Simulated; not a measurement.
# AlS (quartet): correlated methods under varied settings at distance Al1–S2 = 3.112 Å

What do other methods and options give for AlS (quartet) at this geometry, and how long do they take?

Program: an electronic-structure code, Gaussian basis. Level of theory: the settings change from run to run. These are calculated values, not measurements.

23 further runs of the same task are left out: 16 that didn't finish, 7 set aside as unsound or not needed. Runs told in other sessions of the task aren't counted.

### Step 1. The geometry

The geometry derives from a PBE0/def2-TZVP stationary point (not a proven minimum). One bond is set to the value named and the two fragments are kept rigid.

2 atoms, charge 0, spin multiplicity 4.

Atoms are counted from 1 here; the program's logs count them from 0.

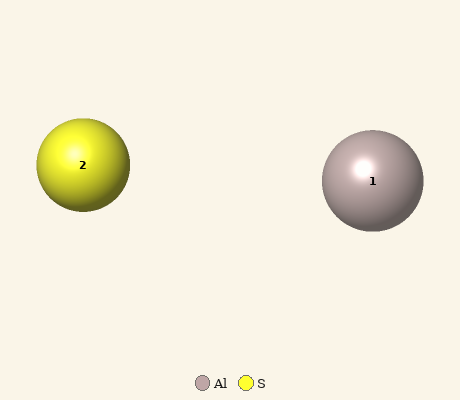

The structure; aluminium light grey, sulfur yellow; atoms are numbered from 1 in the order of the file.

Geometry (Å):

```xyz
2
charge 0, multiplicity 4
Al    0.0000    0.0000    0.0000
S     0.0000    0.0000    3.1120
```

### Step 2. MP2 on ROHF/6-31G

in.yaml reads:

```yaml
crystal:
  periodic: [false, false, false]
  atoms:
    - {symbol: Al, position_ang: [0.000000, 0.000000, 0.000000]}
    - {symbol: S, position_ang: [0.000000, 0.000000, 3.112000]}
basis:
  gaussian: {orbitals: 6-31G}
magnetization: {spin_polarized: false, initial_magnetization: 3}
correlation: {method: mp2, electrons: outside_noble_gas}
```

On the command line:

```
$ dft run in.yaml --threads 1 --pin off --events-out ev --progress --plain --max-ram 2393MiB
```

Log:

```text
Functional definition: HF
  name "HF"
  cite "Fock, Z. Phys. 61, 126 (1930) doi:10.1007/BF01340294"
  parent pbe
  exchange = exact_x
  correlation = 0
278 factors; integrals over basis functions are off by at most 1.3e-4 eV
mean field evaluation 1: about -17396.0332 eV, gradient 4.7e0 eV
mean field evaluation 2: about -17396.0350 eV, gradient 4.7e0 eV
mean field evaluation 4: about -17396.7020 eV, gradient 7.7e-1 eV
mean field evaluation 8: about -17396.7175 eV, gradient 1.1e-4 eV
mean field evaluation 16: about -17396.7275 eV, gradient 1.1e-1 eV
mean field evaluation 32: about -17396.0332 eV, gradient 4.7e0 eV
mean field evaluation 64: about -17396.7775 eV, gradient 1.8e-6 eV
mean field evaluation 96: about -17396.7917 eV, gradient 2.4e-2 eV
mean field evaluation 128: about -17396.4329 eV, gradient 7.3e-1 eV
mean field evaluation 160: about -17396.7739 eV, gradient 4.1e-1 eV
mean field evaluation 192: about -17396.3818 eV, gradient 4.2e0 eV
mean field evaluation 224: about -17396.5692 eV, gradient 3.0e0 eV
mean field evaluation 256: about -17396.7769 eV, gradient 1.9e-2 eV
mean field -17396.77750702 eV, -639.3197814238 hartree, gradient 7.5e-6 eV, S^2 3.750000; 20 other end points of the search recorded, 0 dependent functions left out
mean field evaluation 288: about -17396.8356 eV, gradient 2.2e-1 eV
mean field evaluation 320: about -17396.7861 eV, gradient 7.8e-1 eV
mean field evaluation 352: about -17396.8533 eV, gradient 1.0e-2 eV
10 core orbitals not correlated: weight in the atoms' cores, before any rotation towards them, 1.000 or more for the frozen orbitals, at most 0.000 for the correlated occupied ones
reference -17396.77750702 eV, -639.3197814238 hartree; 6, 3 occupied and 10, 13 virtual orbitals, 278 factors
second order -0.98636069 eV of doubles, -0.01067055 eV of singles
Total energy: -17397.77453826 eV, -639.3564216461 hartree
```

Run time: 0.99 s. Hardware: 1 thread of INTEL XEON PLATINUM 8581C at 2.30GHz, shared host.

### Step 3. HF (UHF)/def2-SVPD

in.yaml reads:

```yaml
crystal:
  periodic: [false, false, false]
  atoms:
    - {symbol: Al, position_ang: [0.000000, 0.000000, 0.000000]}
    - {symbol: S, position_ang: [0.000000, 0.000000, 3.112000]}
basis:
  gaussian: {orbitals: def2-SVPD}
magnetization: {spin_polarized: true, initial_magnetization: 3}
hamiltonian: {xc: hf}
output: {orbitals: {seedname: orbitals}}
```

Launched as before.

Log (excerpt; [...] marks lines left out):

```text
Functional definition: HF
  name "HF"
  cite "Fock, Z. Phys. 61, 126 (1930) doi:10.1007/BF01340294"
  parent pbe
[...]
457 factors; integrals over basis functions are off by at most 4.4e-4 eV
[...]
mean field -17392.47207913 eV, -639.1615598671 hartree, gradient 2.2e-6 eV, S^2 3.833756; 7 other end points of the search recorded, 0 dependent functions left out
reference -17392.47207913 eV, -639.1615598671 hartree; 16, 13 occupied and 35, 38 virtual orbitals, 457 factors
Total energy: -17392.47207913 eV, -639.1615598671 hartree
```

It took 1.3 s on 1 thread of INTEL XEON PLATINUM 8581C at 2.30GHz, shared host.

From the report: ⟨S²⟩ of the determinant 3.834 (pure quartet: 3.75).

### Step 4. CISD/6-31G

in.yaml reads:

```yaml
crystal:
  periodic: [false, false, false]
  atoms:
    - {symbol: Al, position_ang: [0.000000, 0.000000, 0.000000]}
    - {symbol: S, position_ang: [0.000000, 0.000000, 3.112000]}
basis:
  gaussian: {orbitals: 6-31G}
magnetization: {spin_polarized: false, initial_magnetization: 3}
correlation: {active_space: {ras: {orbitals: [3, 3, 10], electrons: 9, max_holes: 2, max_particles: 2}, fixed_orbitals: true}}
accuracy: high
```

The command is unchanged.

Log (excerpt; [...] marks lines left out):

```text
Functional definition: HF
  name "HF"
  cite "Fock, Z. Phys. 61, 126 (1930) doi:10.1007/BF01340294"
  parent pbe
[...]
507 factors; integrals over basis functions are off by at most 3.6e-9 eV
[...]
mean field -17396.77761905 eV, -639.3197855405 hartree, gradient 8.3e-9 eV, S^2 3.750000; 20 other end points of the search recorded, 0 dependent functions left out
reference -17396.77761905 eV, -639.3197855405 hartree; 16, 13 occupied and 10, 13 virtual orbitals, 507 factors
state -17398.21898577 eV, -639.3727547906 hartree
Total energy: -17398.21898577 eV, -639.3727547906 hartree
```

Run time: 1.4 s. Hardware: 1 thread of INTEL XEON PLATINUM 8581C at 2.30GHz, shared host.

From the report: 3,223 determinants.

### Step 5. NEVPT2(9,7)/6-31++G**

in.yaml reads:

```yaml
crystal:
  periodic: [false, false, false]
  atoms:
    - {symbol: Al, position_ang: [0.000000, 0.000000, 0.000000]}
    - {symbol: S, position_ang: [0.000000, 0.000000, 3.112000]}
basis:
  gaussian: {orbitals: "6-31++G**"}
magnetization: {spin_polarized: false, initial_magnetization: 3}
correlation: {method: sc_nevpt2, electrons: outside_noble_gas, active_space: {window: {electrons: 9, orbitals: 7}}}
```

Launched as before.

Log (excerpt; [...] marks lines left out):

```text
Functional definition: HF
  name "HF"
  cite "Fock, Z. Phys. 61, 126 (1930) doi:10.1007/BF01340294"
  parent pbe
[...]
373 factors; integrals over basis functions are off by at most 1.9e-4 eV
[...]
mean field -17396.88914354 eV, -639.3238839900 hartree, gradient 1.4e-6 eV, S^2 3.750000; 19 other end points of the search recorded, 0 dependent functions left out
reference -17396.88914354 eV, -639.3238839900 hartree; 16, 13 occupied and 30, 33 virtual orbitals, 373 factors
state -17397.33783019 eV, -639.3403729202 hartree
state -17397.33783019 eV, -639.3403729202 hartree; corrected -17400.06990115 eV, -639.4407746762 hartree
state -17397.27757589 eV, -639.3381586156 hartree
state -17397.27757589 eV, -639.3381586156 hartree; corrected -17399.99704805 eV, -639.4380973743 hartree
state -17397.33783019 eV, -639.3403729202 hartree; corrected -17400.06990115 eV, -639.4407746762 hartree
the orbitals are reached from a further start. From the first start the search ends at -17397.27756748 eV, -639.3381583065 hartree
Total energy: -17400.06990115 eV, -639.4407746762 hartree
```

Run time: 4 s. Hardware: 1 thread of INTEL XEON PLATINUM 8581C at 2.30GHz, shared host.

From the report: 124 determinants; active occupations 2.00, 2.00, 1.94, 1.00, 1.00, 1.00, 0.06.

### Step 6. MP2 on UHF/def2-SVPD

in.yaml reads:

```yaml
crystal:
  periodic: [false, false, false]
  atoms:
    - {symbol: Al, position_ang: [0.000000, 0.000000, 0.000000]}
    - {symbol: S, position_ang: [0.000000, 0.000000, 3.112000]}
basis:
  gaussian: {orbitals: def2-SVPD}
magnetization: {spin_polarized: true, initial_magnetization: 3}
correlation: {method: mp2, electrons: outside_noble_gas}
```

The command is unchanged.

Log (excerpt; [...] marks lines left out):

```text
Functional definition: HF
  name "HF"
  cite "Fock, Z. Phys. 61, 126 (1930) doi:10.1007/BF01340294"
  parent pbe
[...]
457 factors; integrals over basis functions are off by at most 4.4e-4 eV
[...]
mean field -17392.47207913 eV, -639.1615598671 hartree, gradient 2.6e-6 eV, S^2 3.833756; 19 other end points of the search recorded, 0 dependent functions left out
10 core orbitals not correlated: weight in the atoms' cores, before any rotation towards them, 1.000 or more for the frozen orbitals, at most 0.000 for the correlated occupied ones
reference -17392.47207913 eV, -639.1615598671 hartree; 6, 3 occupied and 35, 38 virtual orbitals, 457 factors
second order -3.42014043 eV of doubles, -0.00000000 eV of singles
Total energy: -17395.89221956 eV, -639.2872477094 hartree
```

Wall time 2.3 s (1 thread of INTEL XEON PLATINUM 8581C at 2.30GHz, shared host).

From the report: ⟨S²⟩ of the determinant 3.834 (pure quartet: 3.75).

### Step 7. CCSD(T) on ROHF/cc-pVTZ

in.yaml reads:

```yaml
crystal:
  periodic: [false, false, false]
  atoms:
    - {symbol: Al, position_ang: [0.000000, 0.000000, 0.000000]}
    - {symbol: S, position_ang: [0.000000, 0.000000, 3.112000]}
basis:
  gaussian: {orbitals: cc-pVTZ}
magnetization: {spin_polarized: false, initial_magnetization: 3}
correlation: {method: ccsd_t, electrons: valence}
```

Same command.

Log (excerpt; [...] marks lines left out):

```text
Functional definition: HF
  name "HF"
  cite "Fock, Z. Phys. 61, 126 (1930) doi:10.1007/BF01340294"
  parent pbe
[...]
415 factors; integrals over basis functions are off by at most 4.6e-4 eV
[...]
mean field -17398.29246690 eV, -639.3754551724 hartree, gradient 1.5e-9 eV, S^2 3.750000; 26 other end points of the search recorded, 0 dependent functions left out
[...]
determinant -17398.29246690 eV, -639.3754551724 hartree, with singles and doubles -17403.97016677 eV, -639.5841067942 hartree
determinant -17398.29046170 eV, -639.3753814827 hartree, with singles and doubles -17403.89964437 eV, -639.5815151439 hartree
determinant -17398.22961599 eV, -639.3731454440 hartree, with singles and doubles -17403.91552194 eV, -639.5820986335 hartree
determinant -17397.66211317 eV, -639.3522901002 hartree, with singles and doubles -17403.32070545 eV, -639.5602395309 hartree
[...]
determinant -17395.15117428 eV, -639.2600147979 hartree, with singles and doubles -17401.13563172 eV, -639.4799395523 hartree
determinant -17398.29246690 eV, -639.3754551724 hartree, with singles and doubles -17403.91546799 eV, -639.5820966510 hartree
determinant -17398.29046170 eV, -639.3753814827 hartree, with singles and doubles -17403.84022150 eV, -639.5793313937 hartree
determinant -17398.22961599 eV, -639.3731454440 hartree, with singles and doubles -17403.85835835 eV, -639.5799979104 hartree
[...]
10 core orbitals not correlated: weight in the atoms' cores, before any rotation towards them, 1.000 or more for the frozen orbitals, at most 0.000 for the correlated occupied ones
reference -17398.29246690 eV, -639.3754551724 hartree; 6, 3 occupied and 52, 55 virtual orbitals, 415 factors
second order -4.50089626 eV of doubles, -0.16332849 eV of singles
cycle   1  -5.62300072 eV  change    3.7e-7 eV  update   3.7e-6
perturbative correction -0.21054678 eV, -0.0077374513 hartree
Total energy: -17404.12601439 eV, -639.5898340887 hartree
```

It took 15 s on 1 thread of INTEL XEON PLATINUM 8581C at 2.30GHz, shared host.

From the report: correlation -5.8335 eV; T1 0.035; largest double amplitude 0.09.

(Part 1 of 2 ends here.)

Hardware for the timed runs behind this: one thread of Intel Xeon Platinum 8581C. The machines were shared with other jobs. The program was a development build.
